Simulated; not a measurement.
# GdLuN2: a trial structure relaxed, part 4 of 4

Where does this trial cell of GdLuN2 go when cell and atoms are let free?

DFT PBE, scalar-relativistic, plane waves, PAW.

### 5 Full relaxation

The end of the coarse run is made exact in the group found at a tolerance of 0.06 Å and reduced to its primitive cell.

File input.yaml:

```yaml
crystal:
  lattice:
    - [3.9690048754, 0.0, 0.0]
    - [-1.9845024377, 3.4372590498, 0.0]
    - [0.0, 0.0, 5.718227293]
  atoms:
    - { symbol: Gd, position: [0.0, 0.0, 0.5], spin: 7.48 }
    - { symbol: Lu, position: [0.6666666667, 0.3333333333, 0.0] }
    - { symbol: "N", position: [0.6666666667, 0.3333333333, 0.6246912182] }
    - { symbol: "N", position: [0.6666666667, 0.3333333333, 0.3753087818] }
basis:
  ecutwfc: 420
kpoints:
  mp_grid: { grid: [12, 12, 8] }
hamiltonian:
  xc: pbe
scf:
  occupations: { method: gaussian, width: 0.1 }
output:
  forces: true
  stress: true
  eigenvalues: true
  populations: true
  write_density: true
  write_potential: true
  elf: true
  volumetric_format: npy
magnetization:
  spin_polarized: true
relax:
  adjacent_minimum: "off"
  f_tol: 0.01
  max_steps: 80
  cell: { stress_tol: 0.05 }
```

Command:

```sh
dft run input.yaml --threads 1 --pin off --max-ram 2560MiB --backend cpu --events-out ev --progress --plain --runs-dir out
```

The program printed:

```text
Warning: RAYON_NUM_THREADS=1 ignored (pool sized by the plan → 1); use --threads N
Gd: projections on atomic orbitals take those of the free atom [Kr 4d10] 4f7 5s2 5p6 5d1 6s2, of charge +0.00 (hamiltonian.pseudopotentials.projection_atoms); the dataset's partial waves leave at most 2.5e-4 of an orbital's norm unspanned inside its sphere
Lu: projections on atomic orbitals take those of the free atom [Kr 4d10] 4f14 5s2 5p6 5d1 6s2, of charge +0.00 (hamiltonian.pseudopotentials.projection_atoms); the dataset's partial waves leave at most 5.1e-5 of an orbital's norm unspanned inside its sphere
Engine: dft, aarch64-unknown-linux-gnu
Pseudopotentials: kind: paw
Pseudopotential: Gd, paw, valence charge 18, recommended cutoff 420 eV (normal), Gd.paw
Pseudopotential: Lu, paw, valence charge 25, recommended cutoff 420 eV (normal), Lu.paw
Pseudopotential: N, paw, valence charge 5, recommended cutoff 420 eV (normal), N.paw
Functional definition: PBE
  parameter kappa = 0.804
  parameter beta = 0.06672455060314922
  exchange = pbe_x(kappa = kappa, mu = beta*pi^2/3)
  correlation = pbe_c(beta = beta)
Crystal: 4 atoms, lattice volume = 78.011 Å³
Basis set: ecut = 420 eV, 1543 PW (Γ), exchange–correlation on 54×54×80 points (8 copies of the dense FFT grid, shifted against one another)
Bands: 37, of which v1, the nominal top of the filled ones, is band 27 counted from 1 (26 counted from 0)
Symmetry: 12 space group operations
Space group: P-6m2 (ITA 187), of the structure as read, at distance tolerance 4.3e-5 Å
Magnetic group: BNS 187.209 (UNI 1439), of the structure as read, at distance tolerance 4.3e-5 Å
k-points: 95 of 1152 (time reversal used)
Non-local potential: Gd, projectors of the file, l = 0: 3, l = 1: 2, l = 2: 2, l = 3: 3
Non-local potential: Lu, projectors of the file, l = 0: 3, l = 1: 2, l = 2: 2, l = 3: 3
Non-local potential: N, projectors of the file, l = 0: 2, l = 1: 2, l = 2: 1
PAW form: soft (Blöchl's): semilocal exchange-correlation on the pseudo side does not see the compensation charge
PAW one-centre angular grid: Gd, 590 points (default); XC on 64 Gauss nodes
PAW one-centre angular grid: Lu, 590 points (default); XC on 64 Gauss nodes
PAW one-centre angular grid: N, 110 points (default); XC on 64 Gauss nodes
Initial density: superposition of atomic densities (chi_scale 0.1, normalization cell, long waves kept (reshape's long-wave potential 0.09 eV rms))
Starting moments: Σ|m| = 7.48 μB on 1 of 4 sites
Initial wavefunctions: pseudopotential atomic-orbital guess
Functional: x = pbe(κ = 0.804, μ = 0.2195149727645171), c = pbe(β = 0.06672455060314922)
SCF iter   1: F=—  HF=-24836.762611 eV  |F-HF|=—  |Δ(HF+E_count)|=         —  Δρ=3.31e-2 (↑3.28e-2 ↓3.31e-2)  dr2=3.36e0  dr2_m=1.63e-1  M=6.949 μB ∫|m|=7.017 μB  β_m=0.30  ethr=3.10e-3  ⟨swp⟩=5.3  Hψ=30841  notcnv=0
Mixer restart at iter 1: flushing history
preconditioner: auto → Kerker (q_TF=auto, 2.558 Å⁻¹)  [metal: Δε(μ)=0.048 eV  Ē_g=12.961 eV  σ=0.100 eV  W_gap=0.27  n_scr=22 (ndim 8)  ℏωp=29.4 eV  f_vac=0.000  D(μ)=1.12/eV (n_scr^D=2)]
spin=Collinear: Kerker preconditioning applied to the charge; magnetization (m = ρ↑ − ρ↓) channel mixes plain (no charge-response kernel on spin).
SCF iter   2: F=—  HF=-24836.382578 eV  |F-HF|=—  |Δ(HF+E_count)|=   3.80e-1  Δρ=2.52e-2 (↑2.26e-2 ↓2.52e-2)  dr2=1.79e0  dr2_m=9.76e-2  M=6.957 μB ∫|m|=7.032 μB  β_m=0.62  ethr=3.10e-3  ⟨swp⟩=3.2  Hψ=12399  notcnv=0  defer=424
SCF iter   3: F=—  HF=-24836.356073 eV  |F-HF|=—  |Δ(HF+E_count)|=   2.65e-2  Δρ=1.01e-2 (↑1.01e-2 ↓9.99e-3)  dr2=5.22e-1  dr2_m=1.32e-2  M=6.980 μB ∫|m|=7.069 μB  β_m=0.51  ethr=3.10e-3  ⟨swp⟩=2.9  Hψ=14142  notcnv=0  defer=585
SCF iter   4: F=—  HF=-24836.066163 eV  |F-HF|=—  |Δ(HF+E_count)|=   2.90e-1  Δρ=5.36e-3 (↑4.05e-3 ↓5.36e-3)  dr2=1.58e-1  dr2_m=2.22e-3  M=6.992 μB ∫|m|=7.088 μB  β_m=0.68  ethr=9.85e-4  ⟨swp⟩=3.4  Hψ=16289  notcnv=0  defer=616
SCF iter   5: F=—  HF=-24836.060527 eV  |F-HF|=—  |Δ(HF+E_count)|=   5.64e-3  Δρ=2.80e-3 (↑2.73e-3 ↓2.80e-3)  dr2=5.80e-2  dr2_m=2.00e-4  M=7.007 μB ∫|m|=7.114 μB  β_m=0.76  ethr=2.98e-4  ⟨swp⟩=3.1  Hψ=14357  notcnv=0  defer=613
SCF iter   6: F=—  HF=-24836.053645 eV  |F-HF|=—  |Δ(HF+E_count)|=   6.88e-3  Δρ=1.51e-3 (↑1.51e-3 ↓1.34e-3)  dr2=1.19e-2  dr2_m=1.87e-5  M=7.016 μB ∫|m|=7.127 μB  β_m=0.73  ethr=1.09e-4  ⟨swp⟩=2.7  Hψ=13754  notcnv=0  defer=621
SCF iter   7: F=—  HF=-24836.052751 eV  |F-HF|=—  |Δ(HF+E_count)|=   8.94e-4  Δρ=8.93e-4 (↑6.76e-4 ↓8.93e-4)  dr2=3.42e-3  dr2_m=1.52e-4  M=7.019 μB ∫|m|=7.131 μB  β_m=0.86  ethr=2.25e-5  ⟨swp⟩=2.7  Hψ=14304  notcnv=0  defer=627
SCF iter   8: F=—  HF=-24836.053776 eV  |F-HF|=—  |Δ(HF+E_count)|=   1.03e-3  Δρ=4.35e-4 (↑2.86e-4 ↓4.35e-4)  dr2=6.86e-4  dr2_m=2.34e-5  M=7.018 μB ∫|m|=7.127 μB  β_m=0.93  ethr=6.46e-6  ⟨swp⟩=2.1  Hψ=12264  notcnv=0  defer=626
SCF iter   9: F=—  HF=-24836.053889 eV  |F-HF|=—  |Δ(HF+E_count)|=   1.13e-4  Δρ=9.77e-5 (↑9.77e-5 ↓9.61e-5)  dr2=3.15e-5  dr2_m=6.60e-7  M=7.017 μB ∫|m|=7.125 μB  β_m=0.97  ethr=1.29e-6  ⟨swp⟩=2.0  Hψ=12062  notcnv=0  defer=627
SCF iter  10: F=—  HF=-24836.053890 eV  |F-HF|=—  |Δ(HF+E_count)|=   6.57e-7  Δρ=6.57e-5 (↑6.57e-5 ↓5.92e-5)  dr2=1.23e-5  dr2_m=1.35e-7  M=7.017 μB ∫|m|=7.125 μB  β_m=0.98  ethr=5.94e-8  ⟨swp⟩=3.4  Hψ=14957  notcnv=0  defer=627
SCF iter  11: F=—  HF=-24836.053891 eV  |F-HF|=—  |Δ(HF+E_count)|=   5.68e-7  Δρ=2.60e-5 (↑2.59e-5 ↓2.60e-5)  dr2=2.66e-6  dr2_m=6.28e-8  M=7.017 μB ∫|m|=7.125 μB  β_m=0.99  ethr=2.32e-8  ⟨swp⟩=2.0  Hψ=10565  notcnv=0  defer=627
SCF iter  12: F=—  HF=-24836.053890 eV  |F-HF|=—  |Δ(HF+E_count)|=   2.53e-7  Δρ=1.56e-5 (↑1.33e-5 ↓1.56e-5)  dr2=6.04e-7  dr2_m=2.50e-8  M=7.017 μB ∫|m|=7.125 μB  β_m=0.99  ethr=5.01e-9  ⟨swp⟩=2.0  Hψ=12064  notcnv=0  defer=628
SCF iter  13: F=—  HF=-24836.053891 eV  |F-HF|=—  |Δ(HF+E_count)|=   2.23e-7  Δρ=8.99e-6 (↑8.68e-6 ↓8.99e-6)  dr2=2.19e-7  dr2_m=4.11e-10  M=7.017 μB ∫|m|=7.125 μB  β_m=0.79  ethr=1.14e-9  ⟨swp⟩=3.0  Hψ=14803  notcnv=0  defer=628
SCF iter  14: F=—  HF=-24836.053890 eV  |F-HF|=—  |Δ(HF+E_count)|=   3.14e-7  Δρ=4.10e-6 (↑3.91e-6 ↓4.10e-6)  dr2=5.07e-8  dr2_m=1.82e-10  M=7.017 μB ∫|m|=7.125 μB  β_m=0.89  ethr=4.14e-10  ⟨swp⟩=3.1  Hψ=13820  notcnv=0  defer=628
SCF iter  15: F=-24836.053890 eV  HF=-24836.053890 eV  |F-HF|=7.43e-9  |Δ(HF+E_count)|=   1.76e-8  Δρ=2.11e-6 (↑1.56e-6 ↓2.11e-6)  dr2=9.99e-9  dr2_m=8.58e-10  M=7.017 μB ∫|m|=7.125 μB  ethr=9.57e-11  ⟨swp⟩=18.4  Hψ=70293  notcnv=0
SCF 1 converged in 15 iterations: F = -24836.053890 eV  dr2 = 9.99e-9
relax step   1: F+E_penalty+E_count = -24836.05389018 eV  Δ(F+E_penalty+E_count) = +0.000e0 eV  max|allowed force component| = 3.097e-2 eV/Å  Δτ_max = 0.0000 Å  P = -0.023 GPa  Ω = 78.011 Å³  (15 SCF iters, dr2 threshold 1.00e-7 eV, accepted)
[... 12 lines left out ...]
relax step   2: F+E_penalty+E_count = -24836.05388111 eV  Δ(F+E_penalty+E_count) = +9.072e-6 eV  max|allowed force component| = 2.286e-2 eV/Å  Δτ_max = 0.0002 Å  P = -0.027 GPa  Ω = 78.027 Å³  energy of the carried Pulay correction = -2.676e-5 eV  (4 SCF iters, dr2 threshold 5.99e-8 eV, accepted)
[... 12 lines left out ...]
relax step   3: F+E_penalty+E_count = -24836.05391805 eV  Δ(F+E_penalty+E_count) = -3.694e-5 eV  max|allowed force component| = 2.884e-3 eV/Å  Δτ_max = 0.0005 Å  P = +0.017 GPa  Ω = 78.012 Å³  energy of the carried Pulay correction = -2.145e-6 eV  (7 SCF iters, dr2 threshold 3.27e-8 eV, accepted)
[... 14 lines left out ...]
relax step   4: F+E_penalty+E_count = -24836.05393236 eV  Δ(F+E_penalty+E_count) = -1.431e-5 eV  max|allowed force component| = 2.846e-3 eV/Å  Δτ_max = 0.0000 Å  P = +0.017 GPa  Ω = 78.012 Å³  stress off target by 2.78e-2 GPa  SCF on the basis re-selected at this cell (its energy is not comparable with the rows above)  (8 SCF iters)
basis re-selected at this cell: Δ(F+E_penalty+E_count) = -1.431e-5 eV, ΔP = +0.000 GPa vs the last step (what re-selecting the basis moved, of the pressure what is left beyond the Pulay correction that the steps carried, after the strain that the cell walked since its last selection, with what the two solves' SCF thresholds leave and, on support functions, any second-order correction that the steps lacked; it is no measure of the basis error at this ecutwfc). This SCF's stress stands 2.78e-2 GPa from its target on what of the cell is left free (relax.cell.stress_tol is 5.00e-2 GPa) and its largest allowed force component is 2.85e-3 eV/Å (relax.f_tol is 1.00e-2 eV/Å): within both
SCF converged after 8 iterations
Magnetization: 7.0168 μB (30.0084 up, 22.9916 down)
Absolute magnetization: 7.1257 μB (∫|ρ↑−ρ↓|, with the PAW one-centre terms)
Spin contamination: 0.0361 ħ² per cell (⟨S²⟩ above its minimum at these occupations)
Per-site moments (μB) at R_I (Å): [(6.800581069428086, 0.990011759395769), (0.0047648965160328426, 0.8852036735531116), (-0.015526109180450642, 0.587473931016769), (-0.015526109180450887, 0.587473931016769)]
Free energy (F): -24836.053932 eV
Harris-Foulkes:  -24836.053932 eV  (|F-HF|=7.28e-12)
Internal energy: -24836.047896 eV  (E = F + TS)
E sigma→0 (E₀):  -24836.050914 eV
Entropy (-TS):   -0.006037 eV (-1.509 meV/atom)
Fermi energy:    12.026943 eV
--- Per-component energies (eV) ---
  E_band       = -60.324562
  E_kinetic    = 1084.772767
  E_local      = -9921.285657  (includes V_loc(G=0)·N_el)
  E_nonlocal   = 956.690691
  E_hartree    = 4136.637540
  E_xc         = -572.723973
  E_vxc        = -665.397482  (∫ρ·V_xc dr)
  E_paw        = -14077.439283  (= ΣΔE_a)
  E_vpaw       = 211.619827  (= ΣTr[D̂ρ^β])
  E_aug_tail   = 0.000236  (compensation charges beyond the density's cutoff)
  E_ewald      = -6442.700218
  E_smearing   = -0.006037  (= −TS)
  E_closure    = -0.000000  (closes the sum)
  Σ components = -24836.053932   (vs F -24836.053932, Δ=0.00e0)
--- Forces (eV/Å), atoms counted from 1 ---
  atom   1  Gd     0.00000000     0.00000000    -0.00000000
  atom   2  Lu    -0.00000000    -0.00000000    -0.00000000
  atom   3  N      0.00000000    -0.00000000     0.00284575
  atom   4  N      0.00000000    -0.00000000    -0.00284575
  max |Σ_I F_I| component: 8.70e-17 eV/Å
--- Stress (GPa, compression-positive) ---
        0.027785       0.000000      -0.000000
       -0.000000       0.027785      -0.000000
       -0.000000      -0.000000      -0.005894
  P = ⅓ Tr σ = 0.0166 GPa (0.166 kbar)
--- Band table (eV; the first three rows and the last of 190) ---
  k-point 0 ↑: bands = ["-44.2394", "-32.8869", "-15.0395", "-14.9481", "-14.9481", "-10.4273", "-10.4273", "-10.2847", "-7.5698", "1.2414", "4.5165", "5.7492", "5.7492", "6.9352", "6.9719", "7.0309", "7.0309", "7.1343", "7.1643", "7.1643", "7.5594", "7.5594", "7.6485", "7.6653", "7.7482", "7.7482", "7.8150", "9.0039", "10.3745", "10.3745", "13.9635", "14.2230", "14.2230", "15.6110", "16.0747", "16.0747", "16.8633"]
[... 3 lines left out ...]
--- Relaxed structure (3 steps of the walk, 3 accepted, 1 SCFs on fresh bases) ---
  F+E_penalty+E_count = -24836.05393236 eV   max|allowed force component| = 2.846e-3 eV/Å   (the final SCF, on the basis selected at the relaxed cell)
  cell:  # Å, volume = 78.0122 Å³
    - [3.9697853417931177, -3.816474811713772e-33, 1.3190573090456263e-20]
    - [-1.9848926708965589, 3.4379349535639303, -6.595286545227305e-21]
    - [1.9003931066978908e-20, 1.3746185200464455e-33, 5.716075825752709]
  atoms:
    - { symbol: Gd, position: [-3.4694469519536136e-17, 5.614771160581903e-33, 0.5] }
    - { symbol: Lu, position: [0.6666666666666666, 0.33333333333333337, 3.517079097660284e-35] }
    - { symbol: N, position: [0.6666666666666666, 0.33333333333333337, 0.6245766562692316] }
    - { symbol: N, position: [0.6666666666666666, 0.33333333333333337, 0.3754233437307684] }
--- Löwdin populations: 4 sites ---
  site symbol       q [e]    m [muB]
     0     Gd     17.3837     7.0299
     1     Lu     24.6357     0.0202
     2      N      5.4166    -0.0168
     3      N      5.4166    -0.0168
  spilling = 0.002783 (of n_electrons = 53.000000)
```

Wall time 4.6 min (1 thread of Arm Neoverse V2, shared host); peak memory 0.65 GiB.

The steps of the relaxation:

```
step  E - E(step 1) (eV/cell)  largest force component (eV/Å)  pressure (GPa)  volume (Å³)
   1                   0.0000                          0.0310           -0.02        78.01
   2                   0.0000                          0.0229           -0.03        78.03
   3                   0.0000                          0.0029            0.02        78.01
   4                   0.0000                          0.0028            0.02        78.01
```

Step 1 is the start. Step 4 repeats the geometry before it on a plane-wave basis chosen anew for that cell, so its energy need not be comparable with the rows above.

|  | before | after | change |
| --- | --- | --- | --- |
| a (Å) | 3.969 | 3.970 | 0.0 % |
| b (Å) | 3.969 | 3.970 | 0.0 % |
| c (Å) | 5.718 | 5.716 | 0.0 % |
| volume (Å³/atom) | 19.50 | 19.50 | 0.0 % |
| shortest distance (Å) | 1.426 | 1.424 | -0.1 % |
| space group (0.01 Å) | P-6m2 | P-6m2 | same |

Forces and stress were held to the start's 12 operations: a distortion of lower symmetry was not tested.

Per atom:

| atom | moment in the atom's sphere (μB) | Löwdin electrons |
| --- | --- | --- |
| Gd1 | 6.80 | 17.38 |
| Lu2 | 0.00 | 24.64 |
| N3 | -0.02 | 5.42 |
| N4 | -0.02 | 5.42 |

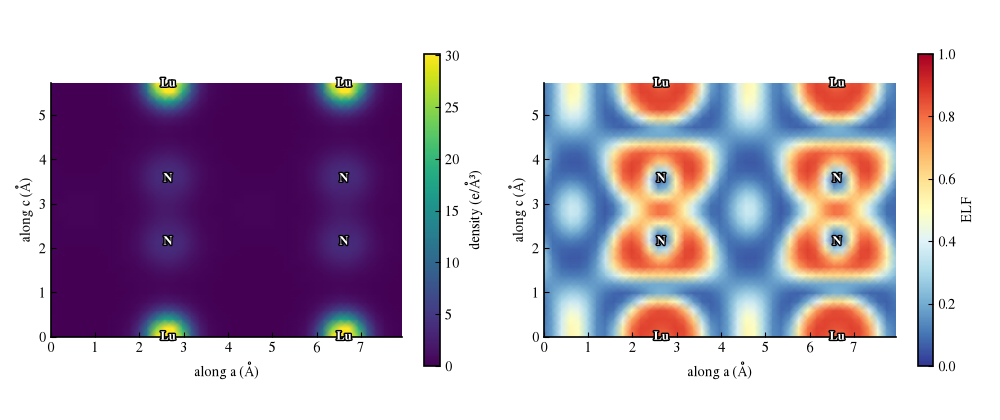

Density (left) and ELF (right) in a lattice plane of the grid's cell (edges 3.97 and 5.72 Å, at 0.333 of the third edge), which holds Lu and N. Only atoms in the plane are labelled; the density scale stops at 30.14 e/Å³. Both are smooth fields of the valence electrons: close to the nuclei they are not physical.

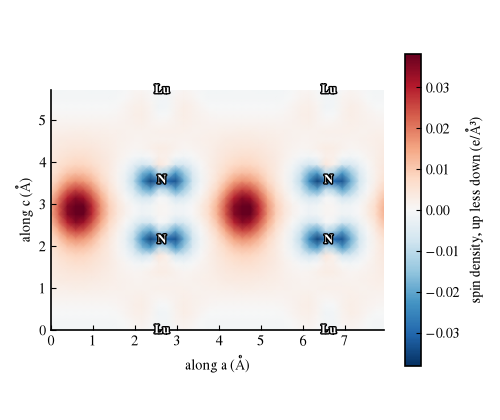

Spin density in a lattice plane of the grid's cell (edges 3.97 and 5.72 Å, at 0.333 of the third edge), which holds Lu and N.

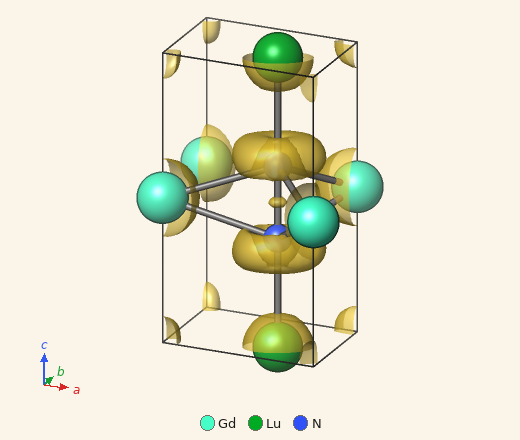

Surface of ELF = 0.79, drawn in one cell.

The highest ELF values outside the cores: 0.87 beside N, off the lines to its neighbours, 0.6 Å from N; 0.85 between the atoms, 2.3 Å from Lu; 0.79 on the N–N line, 0.6 Å from N.

### 6 What came out

This closing draws on all 4 parts. Changes of volume or cell count from the first structure of part 1.

```
                                                              quantity                                                                       value
                                symmetry at the end (tolerance 0.05 Å)                                                 space group P-6m2 (No. 187)
                                                     conventional cell  a = 3.970 Å, b = 3.970 Å, c = 5.716 Å, α = 90.00°, β = 90.00°, γ = 120.00°
                                                                volume                                                               19.50 Å³/atom
energy over the elements (uncorrected; H, N, O, F and Cl as molecules)                                                               -0.84 eV/atom
                                                       gap on the mesh                                                                none (metal)
                                                          total moment                                                                7.02 μB/cell
```

The space group P-6m2 (No. 187) is kept, and the volume per atom grows by 15.9 % from the first guess. A negative formation energy is needed for stability but isn't enough; other structures and compounds were not set against it here. No finished test with a distortion of lower symmetry is shown, so the end may be a saddle point. Spin-orbit coupling is left out for Gd, Lu. The open f shell has no Hubbard U here, which places its levels poorly. Other magnetic orders were not searched.
